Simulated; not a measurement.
## Run report: LaI, single-point calculation

- system: LaI (4 atoms in the cell)
- method: DFT, r2SCAN, plane waves, PAW, no spin polarisation

The structure derives from an entry of the Crystallography Open Database.

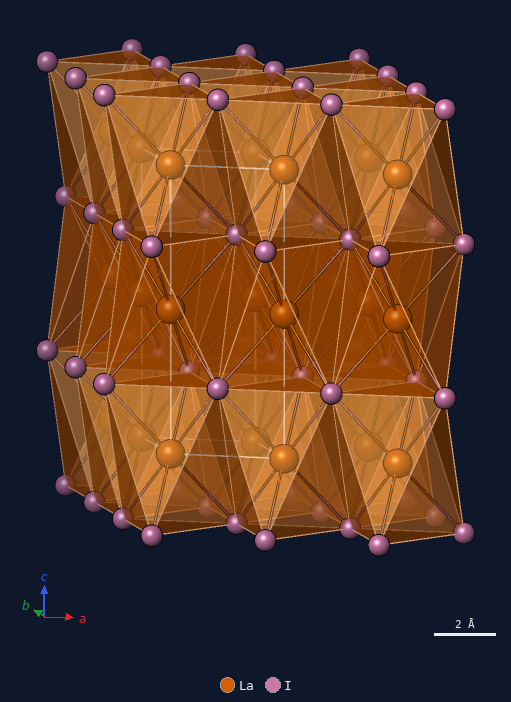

The input geometry (polyhedral view of the cell of the calculation, repeated 2 × 2 × 1, seen slightly off an axis; polyhedra are completed across the faces of the cell). An atom can appear more than once, as a periodic image.

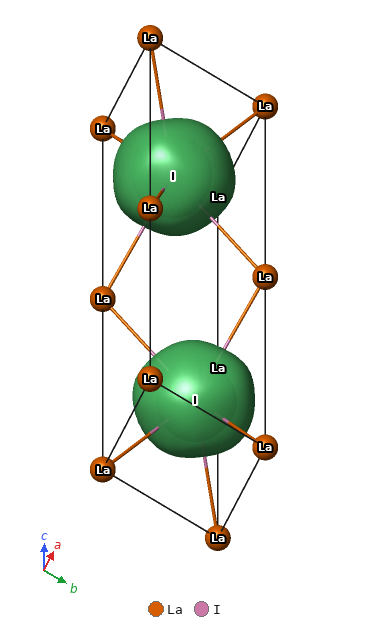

Isosurface of the electron localisation function at 0.65 (green), seen at an oblique angle. Only the valence region is drawn (cores and ρ < 0.01 e/Å³ removed). Sticks mark near contacts. The outline is the cell set on symmetry axes. Values along the shortest contacts: La–I (3.32 Å): the ELF peaks at about 0.70 in the valence shell of I, 1.2 Å from its nucleus, and drops to about 0.10 between the two atoms (no shared pair; the contact is polar). The fields are those of the smooth PAW valence density.

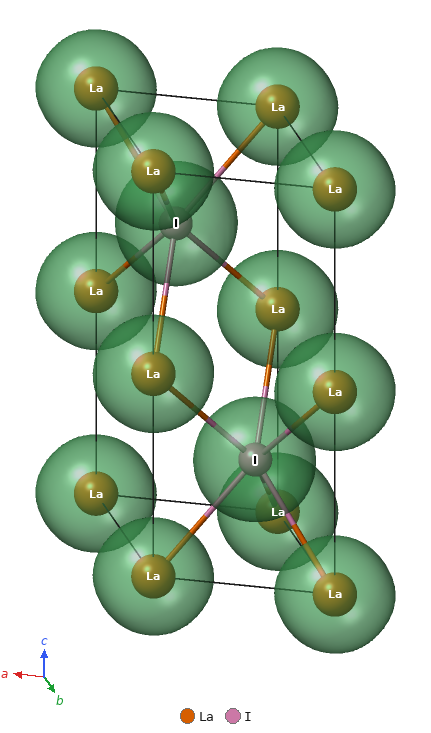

Isosurface of the valence pseudo-density at 0.3 e/Å³ (green), seen at an oblique angle. Sticks mark near contacts. The outline is the cell set on symmetry axes. At this value the density breaks into separate islands; it holds about 80 % of the electrons treated as valence (semicore included). It is pinched off along the La–I (3.32 Å) contacts. On the grid the lowest density along these lines, outside the cores, is 0.15 e/Å³ (La–I, 3.32 Å).

The input and output of the run follow.

Input file
```yaml
crystal:
  lattice:
    - [3.9292016309, -7.886745212179e-11, 0.0]
    - [-1.964600815382, 3.40278842899, 0.0]
    - [0.0, 0.0, 9.7120008381]
  atoms:
    - { symbol: La, position: [0.0, 0.0, 0.0] }
    - { symbol: La, position: [0.0, 0.0, 0.5] }
    - { symbol: I, position: [0.3333333333333, 0.6666666666667, 0.25] }
    - { symbol: I, position: [0.6666666666667, 0.3333333333333, 0.75] }
basis:
  ecutwfc: "700 eV"
  ecutrho_ratio: 4
kpoints:
  mp_grid: { grid: [10, 10, 4] }
hamiltonian:
  xc: r2scan
scf:
  occupations: { method: gaussian, width: 0.05 }
  n_extra_bands: 2
output:
  forces: true
  stress: true
  write_density: true
  write_potential: true
  elf: true
  volumetric_format: npy
```

Launched with:
```bash
dft run input.yaml --threads 4 --pin off --max-ram 9216MiB --backend cpu --events-out ev --progress --plain --runs-dir out
```

Output
```
scf.n_extra_bands = 2 over 28 filled bands (N_el = 56.0): the run solves 30 bands
Engine: dft, x86_64-unknown-linux-gnu
Pseudopotentials: kind: paw
Pseudopotential: La, paw, valence charge 11, recommended cutoff 500 eV (meta_gga), La.paw
Pseudopotential: I, paw, valence charge 17, recommended cutoff 500 eV (meta_gga), I.paw
Functional definition: r2SCAN
  parameter k0 = 0.174
  parameter k1 = 0.065
  parameter a1 = 4.9479
  exchange = r2scan_x(k0 = k0, k1 = k1, a1 = a1)
  correlation = r2scan_c
Crystal: 4 atoms, lattice volume = 129.852 Å³
Basis set: ecut = 700 eV, 5507 PW (Γ), exchange–correlation on 144×144×360 points (64 copies of the dense FFT grid, shifted against one another)
Bands: 30, of which v1, the nominal top of the filled ones, is band 28 counted from 1 (27 counted from 0)
Symmetry: 24 space group operations
Space group: P63/mmc (ITA 194), of the structure as read, at distance tolerance 5.1e-5 Å
k-points: 42 of 400
Non-local potential: La, projectors of the file, l = 0: 3, l = 1: 2, l = 2: 2, l = 3: 3
Non-local potential: I, projectors of the file, l = 0: 2, l = 1: 2, l = 2: 2, l = 3: 2
PAW form: soft (Blöchl's): semilocal exchange-correlation on the pseudo side does not see the compensation charge
PAW frozen core: La, regenerated for the run's functional (the file was generated under x = pbe(κ = 0.804, μ = 0.2195149727645171), c = pbe(β = 0.06672455060314922))
PAW frozen core: I, regenerated for the run's functional (the file was generated under x = pbe(κ = 0.804, μ = 0.2195149727645171), c = pbe(β = 0.06672455060314922))
PAW one-centre angular grid: La, 974 points (default); XC on 160 Gauss nodes
PAW one-centre angular grid: I, 590 points (default); XC on 160 Gauss nodes
Initial density: superposition of atomic densities (neutral atoms: chi_scale 0, normalization atom), corrected by the library's trained network
Initial wavefunctions: pseudopotential atomic-orbital guess
Functional: x = r2scan, c = r2scan; τ floored in thin density (d = 2e-4 eV/Å³)
SCF iter   1: F=—  HF=-27590.310822 eV  |F-HF|=—  |Δ(HF+E_count)|=         —  Δρ=7.96e-3  dr2=1.26e-1  dr2_τ=8.07e-3  ethr=1.77e-3  ⟨swp⟩=10.4  Hψ=6651  notcnv=0
preconditioner: auto → Resta (q_TF=auto, 2.371 Å⁻¹)  ε∞=7.7  [insulator: Δε(μ)=0.070 eV  Ē_g=5.054 eV  σ=0.050 eV  W_gap=0.61  n_scr=36 (ndim 8)  ℏωp=13.0 eV  f_vac=0.000  D(μ)=1.27/eV (n_scr^D=4)  ε∞_Penn≈7.7]
SCF iter   2: F=—  HF=-27590.429450 eV  |F-HF|=—  |Δ(HF+E_count)|=   1.19e-1  Δρ=3.96e-3  dr2=3.27e-2  dr2_τ=7.84e-4  ethr=2.24e-4  ⟨swp⟩=4.6  Hψ=2636  notcnv=0
SCF iter   3: F=—  HF=-27590.423046 eV  |F-HF|=—  |Δ(HF+E_count)|=   6.40e-3  Δρ=6.76e-4  dr2=5.89e-4  dr2_τ=5.05e-5  ethr=5.84e-5  ⟨swp⟩=4.5  Hψ=2270  notcnv=0
SCF iter   4: F=—  HF=-27590.423528 eV  |F-HF|=—  |Δ(HF+E_count)|=   4.82e-4  Δρ=2.31e-4  dr2=8.75e-5  dr2_τ=1.63e-6  ethr=1.05e-6  ⟨swp⟩=2.5  Hψ=2127  notcnv=0
SCF iter   5: F=—  HF=-27590.423567 eV  |F-HF|=—  |Δ(HF+E_count)|=   3.88e-5  Δρ=5.55e-5  dr2=6.04e-6  dr2_τ=4.89e-8  ethr=1.56e-7  ⟨swp⟩=2.5  Hψ=1967  notcnv=0
SCF iter   6: F=—  HF=-27590.423571 eV  |F-HF|=—  |Δ(HF+E_count)|=   4.44e-6  Δρ=1.61e-5  dr2=5.50e-7  dr2_τ=4.75e-9  ethr=1.08e-8  ⟨swp⟩=2.7  Hψ=2063  notcnv=0
SCF iter   7: F=-27590.423572 eV  HF=-27590.423571 eV  |F-HF|=6.46e-8  |Δ(HF+E_count)|=   3.35e-7  Δρ=6.75e-6  dr2=7.57e-8  dr2_τ=8.46e-10  ethr=1.79e-10  ⟨swp⟩=17.6  Hψ=11856  notcnv=0
SCF 1 converged in 7 iterations: F = -27590.423572 eV  dr2 = 7.57e-8
  greatest PAW one-centre occupation: 0.999 electrons in one spin orbital (limit 2), on the I atom at site 3 (counted from 0), in its partial waves of l = 2
SCF converged after 7 iterations
Free energy (F): -27590.423572 eV
Harris-Foulkes:  -27590.423571 eV  (|F-HF|=6.46e-8)
Internal energy: -27590.421932 eV  (E = F + TS)
E sigma→0 (E₀):  -27590.422752 eV
Entropy (-TS):   -0.001640 eV (-0.410 meV/atom)
Fermi energy:    12.451034 eV
--- Per-component energies (eV) ---
  E_band       = -750.605935
  E_kinetic    = 766.539243
  E_local      = -4234.527786  (includes V_loc(G=0)·N_el)
  E_nonlocal   = 6.609086
  E_hartree    = 2131.603872
  E_xc         = -508.289728
  E_vxc        = -602.337011  (∫ρ·V_xc dr)
  E_paw        = -20553.459551  (= ΣΔE_a)
  E_vpaw       = -982.201199  (= ΣTr[D̂ρ^β])
  E_aug_tail   = -0.000034  (compensation charges beyond the density's cutoff)
  E_vtau       = 32.105142  (kinetic-family band-sum trace: ∫τ·v_τ [+ j·A + Jᵃ·Aᵃ] dr)
  E_ewald      = -5199.180164
  E_core_change = 0.283131  (= ΣΔE_core)
  E_smearing   = -0.001640  (= −TS)
  E_closure    = -0.000000  (closes the sum)
  Σ components = -27590.423572   (vs F -27590.423572, Δ=0.00e0)
--- Forces (eV/Å), atoms counted from 1 ---
  atom   1  La     0.00000000     0.00000000     0.00000000
  atom   2  La    -0.00000000     0.00000000    -0.00000000
  atom   3  I     -0.00000000    -0.00000000     0.00000000
  atom   4  I      0.00000000     0.00000000     0.00000000
  max |Σ_I F_I| component: 2.31e-18 eV/Å
--- Stress (GPa, compression-positive) ---
        1.588032       0.000000       0.000000
        0.000000       1.588032       0.000000
        0.000000       0.000000       1.389979
  P = ⅓ Tr σ = 1.5220 GPa (15.220 kbar)
--- Band table (eV; the first three rows and the last of 42) ---
  k-point 0: bands = ["-35.7903", "-35.7903", "-35.7882", "-35.7882", "-35.7882", "-35.7882", "-35.7540", "-35.7540", "-35.7540", "-35.7540", "-22.2059", "-22.2002", "-6.3186", "-5.7383", "-5.0950", "-5.0950", "-5.0842", "-5.0842", "-3.5054", "-2.5084", "5.7439", "7.3186", "8.5614", "8.5614", "8.9776", "8.9776", "10.2943", "12.1762", "13.2188", "13.2188"]
  k-point 1: bands = ["-35.7903", "-35.7903", "-35.7882", "-35.7882", "-35.7882", "-35.7882", "-35.7540", "-35.7540", "-35.7540", "-35.7540", "-22.2050", "-22.2011", "-6.2510", "-5.8478", "-5.0934", "-5.0934", "-5.0858", "-5.0858", "-3.3398", "-2.6427", "5.9361", "7.0239", "8.6156", "8.6156", "8.9086", "8.9086", "10.5771", "11.8273", "13.3255", "13.3255"]
  k-point 2: bands = ["-35.7903", "-35.7903", "-35.7882", "-35.7882", "-35.7882", "-35.7882", "-35.7540", "-35.7540", "-35.7540", "-35.7540", "-22.2031", "-22.2031", "-6.0688", "-6.0688", "-5.0896", "-5.0896", "-5.0896", "-5.0896", "-2.9771", "-2.9771", "6.4355", "6.4355", "8.7548", "8.7548", "8.7548", "8.7548", "11.1835", "11.1835", "13.5373", "13.5373"]
  k-point 41: bands = ["-35.7891", "-35.7891", "-35.7888", "-35.7888", "-35.7886", "-35.7886", "-35.7529", "-35.7529", "-35.7524", "-35.7524", "-22.1070", "-22.1070", "-5.8056", "-5.8056", "-5.6155", "-5.6155", "-5.5902", "-5.5902", "-2.5581", "-2.5581", "6.1343", "6.1343", "6.5757", "6.5757", "7.1319", "7.1319", "12.3542", "12.3542", "13.2281", "13.2281"]
```

File rho_z.tsv
```
# z_ang	rho[e/angstrom^3]
# format = dft-planar-average/11
# lattice	3.929201631	-0.000000000	0.000000000
# lattice	-1.964600815	3.402788429	0.000000000
# lattice	0.000000000	0.000000000	9.712000838
# sites	4
# site	57	0.000000000	0.000000000	0.000000000
# site	57	0.000000000	0.000000000	4.856000419
# site	53	0.000000000	2.268525619	2.428000210
# site	53	1.964600815	1.134262810	7.284000629
0.000000	4.763131e-1
0.107911	4.723145e-1
0.215822	4.603527e-1
0.323733	4.402758e-1
0.431644	4.111530e-1
0.539556	3.721642e-1
0.647467	3.245670e-1
0.755378	2.731721e-1
0.863289	2.252793e-1
0.971200	1.876063e-1
1.079111	1.640135e-1
1.187022	1.551122e-1
1.294933	1.597908e-1
1.402845	1.762106e-1
1.510756	2.027707e-1
1.618667	2.376144e-1
1.726578	2.867117e-1
1.834489	3.747090e-1
1.942400	5.249767e-1
2.050311	7.286390e-1
2.158222	9.445402e-1
2.266134	1.122030e0
2.374045	1.221209e0
2.481956	1.221209e0
2.589867	1.122030e0
2.697778	9.445402e-1
2.805689	7.286390e-1
2.913600	5.249767e-1
3.021511	3.747090e-1
3.129422	2.867117e-1
3.237334	2.376144e-1
3.345245	2.027707e-1
3.453156	1.762106e-1
3.561067	1.597908e-1
3.668978	1.551122e-1
3.776889	1.640135e-1
3.884800	1.876063e-1
3.992711	2.252793e-1
4.100623	2.731721e-1
4.208534	3.245670e-1
4.316445	3.721642e-1
4.424356	4.111530e-1
4.532267	4.402758e-1
4.640178	4.603527e-1
4.748089	4.723145e-1
4.856000	4.763131e-1
4.963912	4.723145e-1
5.071823	4.603527e-1
5.179734	4.402758e-1
5.287645	4.111530e-1
5.395556	3.721642e-1
5.503467	3.245670e-1
5.611378	2.731721e-1
5.719289	2.252793e-1
5.827201	1.876063e-1
5.935112	1.640135e-1
6.043023	1.551122e-1
6.150934	1.597908e-1
6.258845	1.762106e-1
6.366756	2.027707e-1
6.474667	2.376144e-1
6.582578	2.867117e-1
6.690489	3.747090e-1
6.798401	5.249767e-1
6.906312	7.286390e-1
7.014223	9.445402e-1
7.122134	1.122030e0
7.230045	1.221209e0
7.337956	1.221209e0
7.445867	1.122030e0
7.553778	9.445402e-1
7.661690	7.286390e-1
7.769601	5.249767e-1
7.877512	3.747090e-1
7.985423	2.867117e-1
8.093334	2.376144e-1
8.201245	2.027707e-1
8.309156	1.762106e-1
8.417067	1.597908e-1
8.524979	1.551122e-1
8.632890	1.640135e-1
8.740801	1.876063e-1
8.848712	2.252793e-1
8.956623	2.731721e-1
9.064534	3.245670e-1
9.172445	3.721642e-1
9.280356	4.111530e-1
9.388267	4.402758e-1
9.496179	4.603527e-1
9.604090	4.723145e-1
```

File v_z.tsv
```
# z_ang	v_es[eV]	v_tot[eV]
# format = dft-planar-average/11
# xc	r2scan
# density_cutoff_ev	2800
# datasets	La=:simpson_from_first_knot:soft:shift=0	I=:simpson_from_first_knot:soft:shift=0
# lattice	3.929201631	-0.000000000	0.000000000
# lattice	-1.964600815	3.402788429	0.000000000
# lattice	0.000000000	0.000000000	9.712000838
# sites	4
# site	57	0.000000000	0.000000000	0.000000000
# site	57	0.000000000	0.000000000	4.856000419
# site	53	0.000000000	2.268525619	2.428000210
# site	53	1.964600815	1.134262810	7.284000629
0.000000	9.498475e-1	-1.118878e1
0.107911	9.622772e-1	-1.113385e1
0.215822	1.070648e0	-1.087160e1
0.323733	1.423583e0	-1.028188e1
0.431644	2.143890e0	-9.250528e0
0.539556	3.265451e0	-7.673567e0
0.647467	4.719296e0	-5.714855e0
0.755378	6.323168e0	-3.545610e0
0.863289	7.851646e0	-1.458980e0
0.971200	9.097271e0	1.899618e-1
1.079111	9.961412e0	1.357687e0
1.187022	1.047374e1	2.013605e0
1.294933	1.062891e1	2.102841e0
1.402845	1.039476e1	1.572684e0
1.510756	9.833497e0	6.221298e-1
1.618667	9.128844e0	-4.968499e-1
1.726578	8.490740e0	-1.571692e0
1.834489	8.065906e0	-2.427915e0
1.942400	7.908554e0	-3.010843e0
2.050311	7.992903e0	-3.220792e0
2.158222	8.232066e0	-3.192188e0
2.266134	8.501660e0	-3.067915e0
2.374045	8.676285e0	-2.967901e0
2.481956	8.676285e0	-2.967901e0
2.589867	8.501660e0	-3.067915e0
2.697778	8.232066e0	-3.192188e0
2.805689	7.992903e0	-3.220792e0
2.913600	7.908554e0	-3.010843e0
3.021511	8.065906e0	-2.427915e0
3.129422	8.490740e0	-1.571692e0
3.237334	9.128844e0	-4.968499e-1
3.345245	9.833497e0	6.221298e-1
3.453156	1.039476e1	1.572684e0
3.561067	1.062891e1	2.102841e0
3.668978	1.047374e1	2.013605e0
3.776889	9.961412e0	1.357687e0
3.884800	9.097271e0	1.899618e-1
3.992711	7.851646e0	-1.458980e0
4.100623	6.323168e0	-3.545610e0
4.208534	4.719296e0	-5.714855e0
4.316445	3.265451e0	-7.673567e0
4.424356	2.143890e0	-9.250528e0
4.532267	1.423583e0	-1.028188e1
4.640178	1.070648e0	-1.087160e1
4.748089	9.622772e-1	-1.113385e1
4.856000	9.498475e-1	-1.118878e1
4.963912	9.622772e-1	-1.113385e1
5.071823	1.070648e0	-1.087160e1
5.179734	1.423583e0	-1.028188e1
5.287645	2.143890e0	-9.250528e0
5.395556	3.265451e0	-7.673567e0
5.503467	4.719296e0	-5.714855e0
5.611378	6.323168e0	-3.545610e0
5.719289	7.851646e0	-1.458980e0
5.827201	9.097271e0	1.899618e-1
5.935112	9.961412e0	1.357687e0
6.043023	1.047374e1	2.013605e0
6.150934	1.062891e1	2.102841e0
6.258845	1.039476e1	1.572684e0
6.366756	9.833497e0	6.221298e-1
6.474667	9.128844e0	-4.968499e-1
6.582578	8.490740e0	-1.571692e0
6.690489	8.065906e0	-2.427915e0
6.798401	7.908554e0	-3.010843e0
6.906312	7.992903e0	-3.220792e0
7.014223	8.232066e0	-3.192188e0
7.122134	8.501660e0	-3.067915e0
7.230045	8.676285e0	-2.967901e0
7.337956	8.676285e0	-2.967901e0
7.445867	8.501660e0	-3.067915e0
7.553778	8.232066e0	-3.192188e0
7.661690	7.992903e0	-3.220792e0
7.769601	7.908554e0	-3.010843e0
7.877512	8.065906e0	-2.427915e0
7.985423	8.490740e0	-1.571692e0
8.093334	9.128844e0	-4.968499e-1
8.201245	9.833497e0	6.221298e-1
8.309156	1.039476e1	1.572684e0
8.417067	1.062891e1	2.102841e0
8.524979	1.047374e1	2.013605e0
8.632890	9.961412e0	1.357687e0
8.740801	9.097271e0	1.899618e-1
8.848712	7.851646e0	-1.458980e0
8.956623	6.323168e0	-3.545610e0
9.064534	4.719296e0	-5.714855e0
9.172445	3.265451e0	-7.673567e0
9.280356	2.143890e0	-9.250528e0
9.388267	1.423583e0	-1.028188e1
9.496179	1.070648e0	-1.087160e1
9.604090	9.622772e-1	-1.113385e1
```

Summary

| quantity | value |
| --- | --- |
| outcome | converged |
| space group (tolerance 0.01 Å) | P6₃/mmc (194) |
| electrons treated | 56 |
| free energy | −27590.4236 eV |
| Fermi energy | 12.451 eV |
| pressure | 1.52 GPa |
| largest force (length of the vector) | under 0.001 eV/Å |
| hardware | 4 threads of Intel Xeon @ 2.50GHz (Skylake/Cascade Lake), 12 GiB of memory available, shared host |
| wall time | 18 s (CPU time 70 s) |
| peak memory | 1.2 GiB |

Settings chosen away from the usual ones: scf.n_extra_bands = 2, basis.ecutwfc = "700 eV".
